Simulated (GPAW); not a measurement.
## Local fields in the dielectric function of KBr (Fm-3m)

Aim: the dielectric function of KBr (Fm-3m), with and without local fields.

Main program and level: GPAW 26.7.0; PBE and many-body steps on it, plane waves.

## Step 1: Starting point

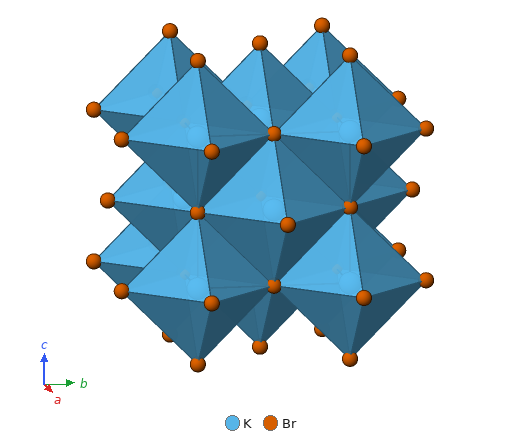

The starting structure, seen slightly off an axis (potassium blue, bromine orange). This picture shows the conventional cell, with its axes. Some periodic images of atoms are drawn too.

Coordinates:

```cif
data_structure
_symmetry_space_group_name_H-M 'Fm-3m'
_symmetry_Int_Tables_number 225
_cell_length_a 6.6000
_cell_length_b 6.6000
_cell_length_c 6.6000
_cell_angle_alpha 90.000
_cell_angle_beta 90.000
_cell_angle_gamma 90.000
_cell_volume 287.50
loop_
_atom_site_label
_atom_site_type_symbol
_atom_site_symmetry_multiplicity
_atom_site_Wyckoff_symbol
_atom_site_fract_x
_atom_site_fract_y
_atom_site_fract_z
_atom_site_occupancy
K1 K 4 a 0.00000 0.00000 0.00000 1
Br1 Br 4 b 0.50000 0.00000 0.00000 1
```

The cell and positions come from the Crystallography Open Database and are kept as given unless a step says otherwise.

## Step 2: Empty states on the mesh, 8×8×8 mesh, 95 bands

This step: GPAW 26.7.0; DFT, PBE, plane waves, PAW.

The sums over transitions need many empty states on a uniform mesh; this step solves for them.

run.py reads:

```python
import json
import numpy as np
from gpaw.mpi import world
from gpaw import GPAW

calc = GPAW('gs.gpw').fixed_density(kpts={'size': (8, 8, 8), 'gamma': True},
    nbands=110,
    convergence={'bands': 95},
    txt='nscf.txt')
calc.write('full.gpw', mode='all')
res = {}
kpts = calc.get_ibz_k_points()
res['kpts'] = kpts
res['eigenvalues'] = [calc.get_eigenvalues(kpt=k) for k in range(len(kpts))]
res['n_electrons'] = calc.get_number_of_electrons()

if world.rank == 0:
    with open('result.json', 'w') as f:
        json.dump(res, f, default=lambda x: x.tolist())
```

Started as:

```bash
$ mpirun -n 4 gpaw python run.py
```

Numbers of over 12 decimals in the logs are rounded to 6 here.

What it wrote:

```text
Diagonalizing LCAO Hamiltonian
Converting LCAO to pw mode
convergence criteria:
- Maximum integral of absolute [eigenst]ate change: 4e-08 eV^2 / valence electron
maximum number of iterations: 100

SCF iterations
|iter     |     time |      energy | eigst |  dens |
|iter:   1|  |             | +4.21 |       |
|iter:   2|  |             | +2.95 |       |
|iter:   3|  |             | +1.76 |       |
[...]
|iter:  13|  |             | -7.02 |       |
|iter:  14|  |             | -7.38 |       |
|iter:  15|  |             | -7.73c|       |
SCF steps: 15
  __  _  _
 | _ |_)|_||  |
 |__||  | ||/\| - 26.7.0

Input parameters:
  mode=PW(ecut=450.000000),
  convergence={'bands': 95},
  gpts=array([24, 24, 24]),
  kpts=MonkhorstPack(size=(8, 8, 8), gamma=True),
  maxiter=100,
  nbands=110,
  occupations=Occupations(name='fermi-dirac', width=0.001, fixmagmom=False),
  parallel={},
  xc=XC(name='PBE')
# Writing to full.gpw (mode='all')
  [... matrices ...]

timing:  # [seconds]
  Total: 0.087  # ━━━━━━━━━━━━━━━━━━━━━━━━━━━━━━━━━━━━━━━━━━━━━━━━━━━━━━━━━━━
```

Wall time 42 s (4 MPI ranks of Intel Xeon Platinum 8259CL at 2.50GHz (Skylake/Cascade Lake), shared host); peak memory 0.78 GiB; 2.8 min of CPU time.

This step gave:

```yaml
gap: 4.442 eV
k_of_the_valence_top: 0, 0, 0
k_of_the_conduction_bottom: 0, 0, 0
least_direct_gap: 4.442 eV
k_points_computed: 29
lowest_point_of_the_top_converged_band_above_the_valence_top: 61.2966 eV
```

On this mesh the gap is 4.442 eV.

## Step 3: RPA response

The response function is computed on a frequency grid, with local fields up to the given cutoff.

This step: linear response, RPA, on PBE, plane waves, PAW.

run.py reads:

```python
import json
import numpy as np
from gpaw.mpi import world
from gpaw.response.df import DielectricFunction

df = DielectricFunction('full.gpw',
    ecut=50,
    nbands=95,
    eta=0.2,
    frequencies={'type': 'nonlinear', 'domega0': 0.05, 'omega2': 10.0},
    intraband=False,
    txt='df.txt')
res = {'optical': {}, 'eels': []}
for d in 'x':
    y0, y = df.get_dielectric_function(direction=d, xc='RPA', filename=None)
    res['optical'][d] = [y0.real, y0.imag, y.real, y.imag]
res['w'] = df.get_frequencies()
for q_c in [[0.125, 0, 0], [0.25, 0, 0], [0.5, 0, 0], [0.75, 0, 0], [1.25, 0, 0]]:
    res['eels'].append(df.get_eels_spectrum(q_c=q_c, xc='RPA', filename=None))

if world.rank == 0:
    with open('result.json', 'w') as f:
        json.dump(res, f, default=lambda x: x.tolist())
```

Started as:

```bash
$ mpirun -n 4 gpaw python run.py
```

What it wrote:

```text
Using integrator: PointIntegrator
NonLinearFrequencyDescriptor(from 0.000 to 92.610 eV, 384 points)
Nonperiodic BCs:  [False False False]
Using integrator: PointIntegrator
NonLinearFrequencyDescriptor(from 0.000 to 92.610 eV, 384 points)
Nonperiodic BCs:  [False False False]

Calculating chi0 body with:
    Ground state adapter containing:
    Number of spins: 1
    Number of kpoints: 512
    Number of irreducible kpoints: 29
    Number of completely occupied states: 8
    Number of partially occupied states: 8
    Occupied states memory: 1.6875 M / cpu

    Linear response parametrization:
    q_c: [0.0, 0.0, 0.0]
    Number of frequency points: 384
    Planewave cutoff: 50.0
    Number of bands: 95
    Number of planewaves: 59
    Broadening (eta): 0.2
    comm.size: 4
    kncomm.size: 4
    blockcomm.size: 1

    Memory estimate of potentially large arrays:
        chi0_wGG: 20.396484375 M / cpu
Integrating chi0 body.

Symmetries of q_c:
    Direct symmetries (Uq -> q): 48
    Indirect symmetries (TUq -> q): 0
In total 48 allowed symmetries.

  [... matrices ...]
29 groups of equivalent kpoints. 94.3359375% reduction.

Integral kind: spectral function

Calculating chi0 optical extensions with:
    Ground state adapter containing:
    Number of spins: 1
    Number of kpoints: 512
    Number of irreducible kpoints: 29
    Number of completely occupied states: 8
    Number of partially occupied states: 8
    Occupied states memory: 1.6875 M / cpu

    Linear response parametrization:
    Number of frequency points: 384
    Planewave cutoff: 50.0
    Number of bands: 95
    Number of planewaves: 59
    Broadening (eta): 0.2
Integrating chi0 head and wings.

Symmetries of q_c:
    Direct symmetries (Uq -> q): 48
    Indirect symmetries (TUq -> q): 0
In total 48 allowed symmetries.

  [... matrices ...]
29 groups of equivalent kpoints. 94.3359375% reduction.

Integral kind: spectral function wings

Calculating chi0 body with:
    Ground state adapter containing:
    Number of spins: 1
    Number of kpoints: 512
    Number of irreducible kpoints: 29
    Number of completely occupied states: 8
    Number of partially occupied states: 8
    Occupied states memory: 1.6875 M / cpu

    Linear response parametrization:
    q_c: [0.125, 0.0, 0.0]
    Number of frequency points: 384
    Planewave cutoff: 50.0
    Number of bands: 95
    Number of planewaves: 59
    Broadening (eta): 0.2
    comm.size: 4
    kncomm.size: 4
    blockcomm.size: 1

    Memory estimate of potentially large arrays:
        chi0_wGG: 20.396484375 M / cpu
Integrating chi0 body.

Symmetries of q_c:
    Direct symmetries (Uq -> q): 6
    Indirect symmetries (TUq -> q): 0
In total 6 allowed symmetries.

  [... matrices ...]
120 groups of equivalent kpoints. 76.5625% reduction.

Integral kind: spectral function

[... 4 further calls ...]
```

Run time: 44 s. Hardware: 4 MPI ranks; peak memory 1.2 GiB; 2.9 min of CPU time.

This step gave:

```
ε at zero frequency           : 2.360
the same without local fields : 2.826
```

The static value is 2.36.

The ε₂ has structure finer than the step of the table below, so its rows give means over 2.5 eV, whole bins alone (the curve runs from 0 to 39.8 eV). Peaks (eV: height): xx, no local fields 7.20: 4.01, 9.20: 4.00, 14.80: 1.60, 20.80: 1.83; xx, local fields 7.20: 2.73, 10.00: 2.42, 16.20: 1.08.

RPA, broadening 0.2 eV. The ε₂ by photon energy; means over each step:

| photon energy (eV) | xx, no local fields | xx, local fields |
| --- | --- | --- |
| 2.5 | 0.0389 | 0.0278 |
| 5.0 | 0.705 | 0.526 |
| 7.5 | 3.00 | 1.95 |
| 10.0 | 2.63 | 1.99 |
| 12.5 | 0.790 | 0.746 |
| 15.0 | 1.10 | 0.644 |
| 17.5 | 0.703 | 0.749 |
| 20.0 | 1.25 | 0.636 |
| 22.5 | 1.08 | 0.564 |
| 25.0 | 0.365 | 0.484 |
| 27.5 | 0.165 | 0.455 |
| 30.0 | 0.139 | 0.319 |
| 32.5 | 0.0782 | 0.341 |
| 35.0 | 0.0440 | 0.225 |
| 37.5 | 0.0330 | 0.166 |

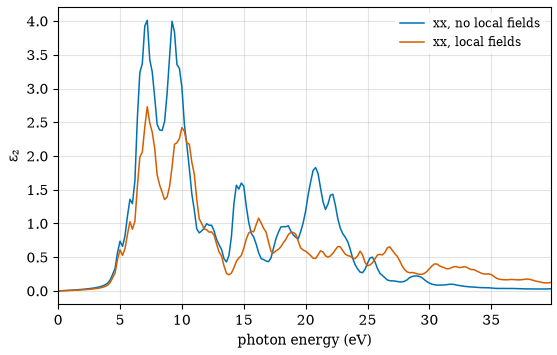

ε₂, plotted against photon energy.

The loss function, xx has structure finer than the step of the table below, so its rows give means over 2 eV, whole bins alone (the curve runs from 0 to 39.8 eV). Peaks (eV: height): 12.8: 0.981, 17.0: 0.699, 19.4: 0.738, 23.0: 0.651, 24.6: 0.707, 27.6: 0.898, 33.0: 0.588.

Optical limit, local fields. Table of loss function, xx by energy loss; means over each step:

| energy loss (eV) | loss function, xx |
| --- | --- |
| 2 | 0.00300 |
| 4 | 0.0183 |
| 6 | 0.0923 |
| 8 | 0.277 |
| 10 | 0.350 |
| 12 | 0.843 |
| 14 | 0.413 |
| 16 | 0.464 |
| 18 | 0.502 |
| 20 | 0.623 |
| 22 | 0.532 |
| 24 | 0.598 |
| 26 | 0.541 |
| 28 | 0.682 |
| 30 | 0.432 |
| 32 | 0.520 |
| 34 | 0.535 |
| 36 | 0.355 |
| 38 | 0.294 |

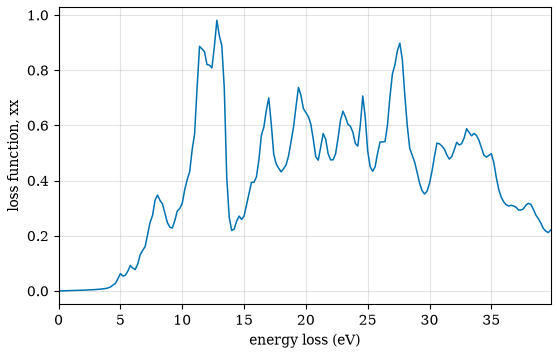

Loss function, xx, plotted against energy loss.

The -Im 1/eps(q) has structure finer than the step of the table below, so its rows give means over 2.5 eV, whole bins alone (the curve runs from 0 to 39.8 eV). Peaks (eV: height): q = 0.206 1/A 12.80: 0.942, 19.40: 0.744, 24.60: 0.723, 27.60: 0.888; q = 0.412 1/A 13.00: 0.905, 17.00: 0.741, 19.40: 0.754, 27.60: 0.811; q = 0.824 1/A 13.00: 0.648, 16.80: 0.797, 19.40: 0.750, 27.20: 0.728; q = 1.237 1/A 19.40: 0.578, 21.20: 0.627, 23.80: 0.664, 27.00: 0.644; q = 2.061 1/A 24.00: 0.296, 27.00: 0.370, 32.80: 0.402, 38.00: 0.377.

RPA, local fields; q along the first reciprocal vector. Table of -Im 1/eps(q) by energy loss; means over each step:

| energy loss (eV) | q = 0.206 1/A | q = 0.412 1/A | q = 0.824 1/A | q = 1.237 1/A | q = 2.061 1/A |
| --- | --- | --- | --- | --- | --- |
| 2.5 | 0.00403 | 0.00351 | 0.00239 | 0.00150 | 6.3e-4 |
| 5.0 | 0.0448 | 0.0348 | 0.0136 | 0.00663 | 0.00318 |
| 7.5 | 0.227 | 0.205 | 0.138 | 0.0711 | 0.0343 |
| 10.0 | 0.368 | 0.343 | 0.255 | 0.152 | 0.0596 |
| 12.5 | 0.794 | 0.728 | 0.513 | 0.298 | 0.0648 |
| 15.0 | 0.319 | 0.320 | 0.291 | 0.196 | 0.0769 |
| 17.5 | 0.534 | 0.543 | 0.530 | 0.388 | 0.0965 |
| 20.0 | 0.618 | 0.638 | 0.651 | 0.530 | 0.176 |
| 22.5 | 0.566 | 0.566 | 0.572 | 0.546 | 0.235 |
| 25.0 | 0.546 | 0.542 | 0.535 | 0.526 | 0.269 |
| 27.5 | 0.696 | 0.668 | 0.618 | 0.573 | 0.337 |
| 30.0 | 0.448 | 0.451 | 0.449 | 0.436 | 0.306 |
| 32.5 | 0.536 | 0.543 | 0.538 | 0.514 | 0.367 |
| 35.0 | 0.427 | 0.424 | 0.398 | 0.413 | 0.351 |
| 37.5 | 0.274 | 0.275 | 0.278 | 0.323 | 0.346 |

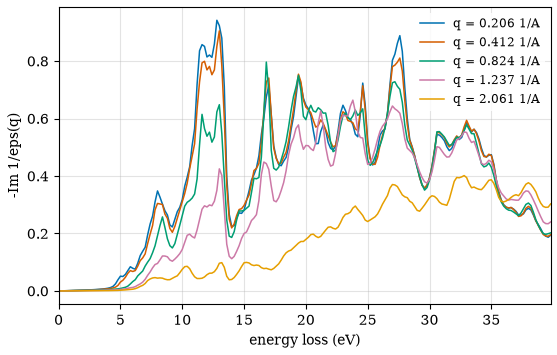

-Im 1/eps(q), plotted against energy loss.

## Step 4: ALDA response

This step: linear response, ALDA, on PBE, plane waves, PAW.

Edit run.py of step 3 so:

```diff
@@ -14,7 +14,7 @@
 for d in 'x':
-    y0, y = df.get_dielectric_function(direction=d, xc='RPA', filename=None)
+    y0, y = df.get_dielectric_function(direction=d, xc='ALDA', filename=None)
     res['optical'][d] = [y0.real, y0.imag, y.real, y.imag]
 res['w'] = df.get_frequencies()
-for q_c in [[0.125, 0, 0], [0.25, 0, 0], [0.5, 0, 0], [0.75, 0, 0], [1.25, 0, 0]]:
-    res['eels'].append(df.get_eels_spectrum(q_c=q_c, xc='RPA', filename=None))
+for q_c in [[0.5, 0, 0]]:
+    res['eels'].append(df.get_eels_spectrum(q_c=q_c, xc='ALDA', filename=None))
```

Started as:

```bash
$ mpirun -n 4 gpaw python run.py
```

What it wrote:

```text
Using integrator: PointIntegrator
NonLinearFrequencyDescriptor(from 0.000 to 92.610 eV, 384 points)
Nonperiodic BCs:  [False False False]
Using integrator: PointIntegrator
NonLinearFrequencyDescriptor(from 0.000 to 92.610 eV, 384 points)
Nonperiodic BCs:  [False False False]

Calculating chi0 body with:
    Ground state adapter containing:
    Number of spins: 1
    Number of kpoints: 512
    Number of irreducible kpoints: 29
    Number of completely occupied states: 8
    Number of partially occupied states: 8
    Occupied states memory: 1.6875 M / cpu

    Linear response parametrization:
    q_c: [0.0, 0.0, 0.0]
    Number of frequency points: 384
    Planewave cutoff: 50.0
    Number of bands: 95
    Number of planewaves: 59
    Broadening (eta): 0.2
    comm.size: 4
    kncomm.size: 4
    blockcomm.size: 1

    Memory estimate of potentially large arrays:
        chi0_wGG: 20.396484375 M / cpu
Integrating chi0 body.

Symmetries of q_c:
    Direct symmetries (Uq -> q): 48
    Indirect symmetries (TUq -> q): 0
In total 48 allowed symmetries.

  [... matrices ...]
29 groups of equivalent kpoints. 94.3359375% reduction.

Integral kind: spectral function

Calculating chi0 optical extensions with:
    Ground state adapter containing:
    Number of spins: 1
    Number of kpoints: 512
    Number of irreducible kpoints: 29
    Number of completely occupied states: 8
    Number of partially occupied states: 8
    Occupied states memory: 1.6875 M / cpu

    Linear response parametrization:
    Number of frequency points: 384
    Planewave cutoff: 50.0
    Number of bands: 95
    Number of planewaves: 59
    Broadening (eta): 0.2
Integrating chi0 head and wings.

Symmetries of q_c:
    Direct symmetries (Uq -> q): 48
    Indirect symmetries (TUq -> q): 0
[...]
(l,m)   max weight  avg weight  included
      (0,0)   1.00000000  0.99999937  yes
      (1,-1)  0.00000000  0.00000000  yes
      (1,0)   0.00000000  0.00000000  yes
[...]
In total: 1.000000 of the surface norm square is covered on average
      In total: 1.000000 of the surface norm square could be covered on average

    RSHE of atom 1
      (l,m)   max weight  avg weight  included
[...]
In total: 1.0 of the surface norm square is covered on average
      In total: 1.0 of the surface norm square could be covered on average

  [... matrices ...]

Calculating chi0 body with:
    Ground state adapter containing:
    Number of spins: 1
    Number of kpoints: 512
    Number of irreducible kpoints: 29
    Number of completely occupied states: 8
    Number of partially occupied states: 8
    Occupied states memory: 1.6875 M / cpu

    Linear response parametrization:
    q_c: [0.5, 0.0, 0.0]
    Number of frequency points: 384
    Planewave cutoff: 50.0
    Number of bands: 95
    Number of planewaves: 52
    Broadening (eta): 0.2
    comm.size: 4
    kncomm.size: 4
    blockcomm.size: 1

    Memory estimate of potentially large arrays:
        chi0_wGG: 15.84375 M / cpu
Integrating chi0 body.

Symmetries of q_c:
    Direct symmetries (Uq -> q): 12
    Indirect symmetries (TUq -> q): 0
In total 12 allowed symmetries.

  [... matrices ...]
65 groups of equivalent kpoints. 87.3046875% reduction.

Integral kind: spectral function

Calculating ALDA kernel
Calculating f(G)
    Calculating PAW corrections

    RSHE of atom 0
      (l,m)   max weight  avg weight  included
[...]
[... further lines of this kind ...]
      In total: 1.000000 of the surface norm square is covered on average
      In total: 1.000000 of the surface norm square could be covered on average

    RSHE of atom 1
      (l,m)   max weight  avg weight  included
[...]
(4,-2)  0.00000000  0.00000000  yes
      (4,-1)  0.00000000  0.00000000  yes
      In total: 1.0 of the surface norm square is covered on average
      In total: 1.0 of the surface norm square could be covered on average
```

Elapsed: 16 s, on 4 MPI ranks; peak memory 1.1 GiB.

This step gave:

| Item | Value |
| --- | --- |
| ε at zero frequency | 2.571 |
| the same without local fields | 2.826 |

The static value is 2.57.

The ε₂ has structure finer than the step of the table below, so its rows give means over 2 eV, whole bins alone (the curve runs from 0 to 39.8 eV). Peaks (eV: height): xx, no local fields 7.2: 4.01, 9.2: 4.00, 14.8: 1.60, 20.8: 1.83; xx, local fields 7.0: 3.30, 9.4: 2.89, 15.4: 1.18, 18.6: 0.920.

ALDA, broadening 0.2 eV. Table of ε₂ by photon energy; means over each step:

| photon energy (eV) | xx, no local fields | xx, local fields |
| --- | --- | --- |
| 2 | 0.0258 | 0.0236 |
| 4 | 0.211 | 0.232 |
| 6 | 1.84 | 1.80 |
| 8 | 2.99 | 2.05 |
| 10 | 2.77 | 2.40 |
| 12 | 0.914 | 0.839 |
| 14 | 0.993 | 0.537 |
| 16 | 0.757 | 0.949 |
| 18 | 0.812 | 0.708 |
| 20 | 1.26 | 0.637 |
| 22 | 1.28 | 0.688 |
| 24 | 0.485 | 0.663 |
| 26 | 0.304 | 0.644 |
| 28 | 0.169 | 0.326 |
| 30 | 0.135 | 0.389 |
| 32 | 0.0866 | 0.262 |
| 34 | 0.0529 | 0.162 |
| 36 | 0.0383 | 0.105 |
| 38 | 0.0309 | 0.0792 |

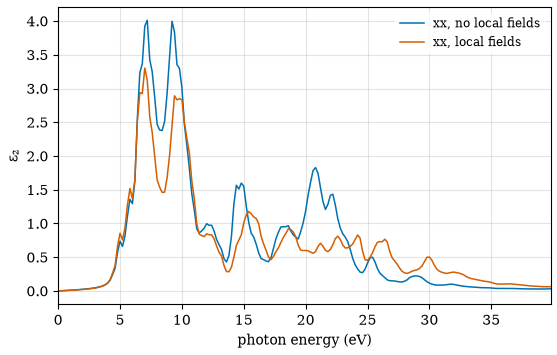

ε₂, plotted against photon energy.

## Step 5: RPA response, local-field cutoff (8×8×8 mesh, 95 bands, screening to 15 eV, broadening 0.2 eV)

This step: linear response, RPA, on PBE, plane waves, PAW.

Edit run.py of step 4 so:

```diff
@@ -6,3 +6,3 @@
 df = DielectricFunction('full.gpw',
-    ecut=50,
+    ecut=15,
     nbands=95,
@@ -14,3 +14,3 @@
 for d in 'x':
-    y0, y = df.get_dielectric_function(direction=d, xc='ALDA', filename=None)
+    y0, y = df.get_dielectric_function(direction=d, xc='RPA', filename=None)
     res['optical'][d] = [y0.real, y0.imag, y.real, y.imag]
@@ -18,3 +18,3 @@
 for q_c in [[0.5, 0, 0]]:
-    res['eels'].append(df.get_eels_spectrum(q_c=q_c, xc='ALDA', filename=None))
+    res['eels'].append(df.get_eels_spectrum(q_c=q_c, xc='RPA', filename=None))
```

Started as:

```bash
$ mpirun -n 4 gpaw python run.py
```

What it wrote:

```text
Using integrator: PointIntegrator
NonLinearFrequencyDescriptor(from 0.000 to 92.610 eV, 384 points)
Nonperiodic BCs:  [False False False]
Using integrator: PointIntegrator
NonLinearFrequencyDescriptor(from 0.000 to 92.610 eV, 384 points)
Nonperiodic BCs:  [False False False]

Calculating chi0 body with:
    Ground state adapter containing:
    Number of spins: 1
    Number of kpoints: 512
    Number of irreducible kpoints: 29
    Number of completely occupied states: 8
    Number of partially occupied states: 8
    Occupied states memory: 1.6875 M / cpu

    Linear response parametrization:
    q_c: [0.0, 0.0, 0.0]
    Number of frequency points: 384
    Planewave cutoff: 15.0
    Number of bands: 95
    Number of planewaves: 15
    Broadening (eta): 0.2
    comm.size: 4
    kncomm.size: 4
    blockcomm.size: 1

    Memory estimate of potentially large arrays:
        chi0_wGG: 1.318359375 M / cpu
Integrating chi0 body.

Symmetries of q_c:
    Direct symmetries (Uq -> q): 48
    Indirect symmetries (TUq -> q): 0
In total 48 allowed symmetries.

  [... matrices ...]
29 groups of equivalent kpoints. 94.3359375% reduction.

Integral kind: spectral function

Calculating chi0 optical extensions with:
    Ground state adapter containing:
    Number of spins: 1
    Number of kpoints: 512
    Number of irreducible kpoints: 29
    Number of completely occupied states: 8
    Number of partially occupied states: 8
    Occupied states memory: 1.6875 M / cpu

    Linear response parametrization:
    Number of frequency points: 384
    Planewave cutoff: 15.0
    Number of bands: 95
    Number of planewaves: 15
    Broadening (eta): 0.2
Integrating chi0 head and wings.

Symmetries of q_c:
    Direct symmetries (Uq -> q): 48
    Indirect symmetries (TUq -> q): 0
In total 48 allowed symmetries.

  [... matrices ...]
29 groups of equivalent kpoints. 94.3359375% reduction.

Integral kind: spectral function wings

Calculating chi0 body with:
    Ground state adapter containing:
    Number of spins: 1
    Number of kpoints: 512
    Number of irreducible kpoints: 29
    Number of completely occupied states: 8
    Number of partially occupied states: 8
    Occupied states memory: 1.6875 M / cpu

    Linear response parametrization:
    q_c: [0.5, 0.0, 0.0]
    Number of frequency points: 384
    Planewave cutoff: 15.0
    Number of bands: 95
    Number of planewaves: 8
    Broadening (eta): 0.2
    comm.size: 4
    kncomm.size: 4
    blockcomm.size: 1

    Memory estimate of potentially large arrays:
        chi0_wGG: 0.375 M / cpu
Integrating chi0 body.

Symmetries of q_c:
    Direct symmetries (Uq -> q): 12
    Indirect symmetries (TUq -> q): 0
In total 12 allowed symmetries.

  [... matrices ...]
65 groups of equivalent kpoints. 87.3046875% reduction.

Integral kind: spectral function
```

Run time: 14 s. Hardware: 4 MPI ranks; peak memory 1 GiB; 54 s of CPU time.

This step gave:

```yaml
eps_at_zero_frequency: 2.423
the_same_without_local_fields: 2.826
```

The static value is 2.42.

(Continued in part 2 of 2.)

[Paths, hosts, dates, memory and timing lines, banners, echoed tables and standing remarks are left out of the program output.]

[Logs are printed without paths, hosts, clocks, repeated set-up lines and the standing remarks that a program may print on its own settings, such as how far it seeks lower states.]

[Runs of the session that timed out or met a known fault of the program may be left out.]

[Hosts, paths, dates, database ids (printed as entryN), source tags and the programs' standing remarks are cut or masked in the printed files.]
